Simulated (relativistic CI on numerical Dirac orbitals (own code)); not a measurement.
**Gd²⁺: relativistic CI calculation**

System: Gd²⁺.
Method: Dirac-Coulomb-Breit CI, KLI orbitals optimised for each configuration, model QED (radiative potential, 1s self-energy scaled to tabulated hydrogen-like ionisation energies), valence Slater integrals scaled by 0.85, P86 correlation energy added to each configuration, no configuration mixing (relativistic CI on numerical Dirac orbitals, in-house).

The input:
```
atom Gd  Z=64  charge=2  electrons=62
nucleus A=158  rms_radius_fm=5.1569
hamiltonian dirac-coulomb  breit=on  qed=on  c_scale=1
orbitals kli  potential=per-configuration
slater_scale 0.85
correlation p86
mixing off
configurations
  [Xe] 4f7 5d
  [Xe] 4f8
  [Xe] 4f7 6s
  [Xe] 4f7 6p
  [Xe] 4f7 7s
  [Xe] 4f7 7p
  [Xe] 4f6 6s2
  [Xe] 4f6 7s2
end
```

Hardware: 1 CPU thread, shared host.

The run was one of a batch that the task file lists, launched with:
```bash
python <driver script> task.json out
```

The program writes its results to a structured record and prints no log; tables and figures of this report are taken from that record.

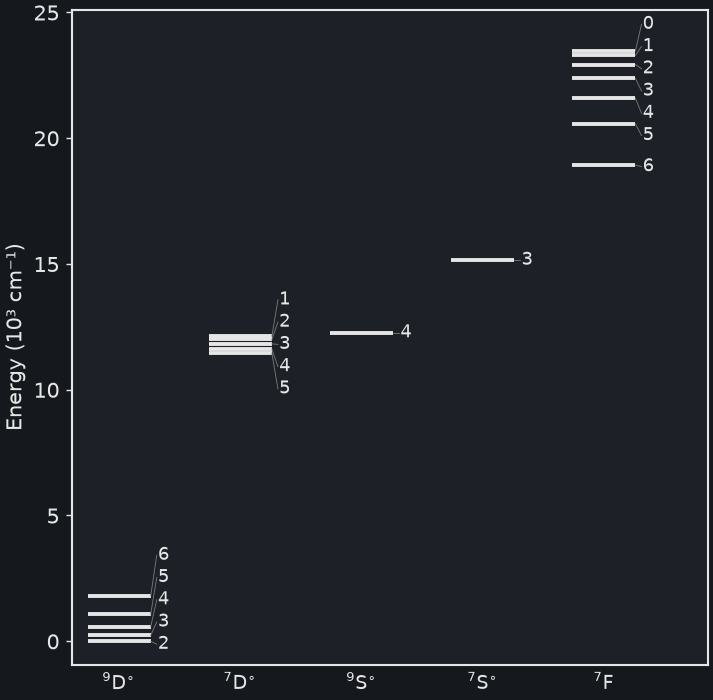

**Figure 1.** Level diagram of Gd²⁺. The lowest level is 4f⁷ 5d ⁹D°₂. The first excited level, 4f⁷ 5d ⁹D°₃, lies at 235 cm⁻¹. The ground term spreads over 1,800 cm⁻¹ in the order J = 2, 3, 4, 5, 6, a normal multiplet. The levels are close to LS coupling (mean leading weight 96 % in LS and 33 % in jj).

| Configuration | Level | E (cm⁻¹) | Landé g | Lifetime (s; – stable or not computed) |
| --- | --- | --- | --- | --- |
| 4f⁷ 5d | ⁹D°₂ | 0 | 2.654 | – |
| 4f⁷ 5d | ⁹D°₃ | 235 | 2.073 | 1.2×10³ |
| 4f⁷ 5d | ⁹D°₄ | 580 | 1.841 | 3.4×10² |
| 4f⁷ 5d | ⁹D°₅ | 1,075 | 1.726 | 1.4×10² |
| 4f⁷ 5d | ⁹D°₆ | 1,802 | 1.663 | 7.5×10¹ |
| 4f⁷ 5d | ⁷D°₅ | 11,450 | 1.596 | 9.2×10⁻¹ |
| 4f⁷ 5d | ⁷D°₄ | 11,620 | 1.646 | 1.2×10⁰ |
| 4f⁷ 5d | ⁷D°₃ | 11,820 | 1.745 | 1.2×10⁰ |
| 4f⁷ 5d | ⁷D°₂ | 12,000 | 1.993 | 1.0×10⁰ |
| 4f⁷ 5d | ⁷D°₁ | 12,130 | 2.981 | 9.1×10⁻¹ |
| 4f⁷ 6s | ⁹S°₄ | 12,260 | 1.994 | – |
| 4f⁷ 6s | ⁷S°₃ | 15,150 | 1.991 | – |
| 4f⁸ | ⁷F₆ | 18,920 | 1.493 | – |
| 4f⁸ | ⁷F₅ | 20,570 | 1.494 | – |
| 4f⁸ | ⁷F₄ | 21,590 | 1.495 | – |
| 4f⁸ | ⁷F₃ | 22,370 | 1.496 | 2.5×10⁻⁶ |
| 4f⁸ | ⁷F₂ | 22,930 | 1.496 | 2.2×10⁻⁶ |
| 4f⁸ | ⁷F₁ | 23,290 | 1.496 | 2.0×10⁻⁶ |

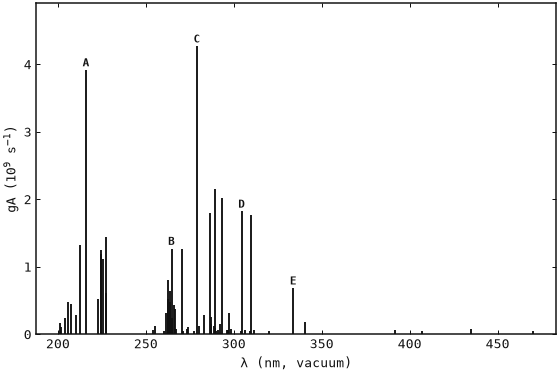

**Figure 2.** The stronger electric dipole lines (weighted rates gA) for Gd²⁺. A: 4f⁷ 6p ⁹P₅ → 4f⁷ 5d ⁹D°₆, 216.0 nm, gA = 3.9×10⁹ s⁻¹; B: 4f⁷ 6p ⁷P₄ → 4f⁷ 5d ⁷D°₅, 264.6 nm, gA = 1.3×10⁹ s⁻¹; C: 4f⁷ 6p ⁹P₅ → 4f⁷ 6s ⁹S°₄, 279.1 nm, gA = 4.3×10⁹ s⁻¹; D: 4f⁷ 6p ⁹P₄ → 4f⁷ 6s ⁹S°₄, 304.5 nm, gA = 1.8×10⁹ s⁻¹; E: 4f⁷ 6p ⁹P₄ → 4f⁷ 6s ⁷S°₃, 333.9 nm, gA = 6.8×10⁸ s⁻¹. The strongest, C, lies in the ultraviolet region.

Key numbers:

- outcome: converged
- lowest level: 4f⁷ 5d ⁹D°₂
- first excited level: 4f⁷ 5d ⁹D°₃, 235 cm⁻¹
- levels computed: 9155
- SCF iterations: 86
- wall time: 9.4 s

Notes:

Caveats: near-neutral ion: configurations can be misplaced by up to about 10000 cm⁻¹, over 20000 where the f count changes; rates and lifetimes follow the computed energies and can be off by orders of magnitude; the fine structure of a weakly bound d or f electron outside closed shells is too small or inverted; only a limited list of configurations is included, so lower levels can be missing; not all moves of one electron into or out of the f shell are listed, so low levels are missing; only lines among the lowest 400 of 9155 levels are drawn, so those from 4f⁸, 4f⁷ 5d and 4f⁷ 6p are incomplete.
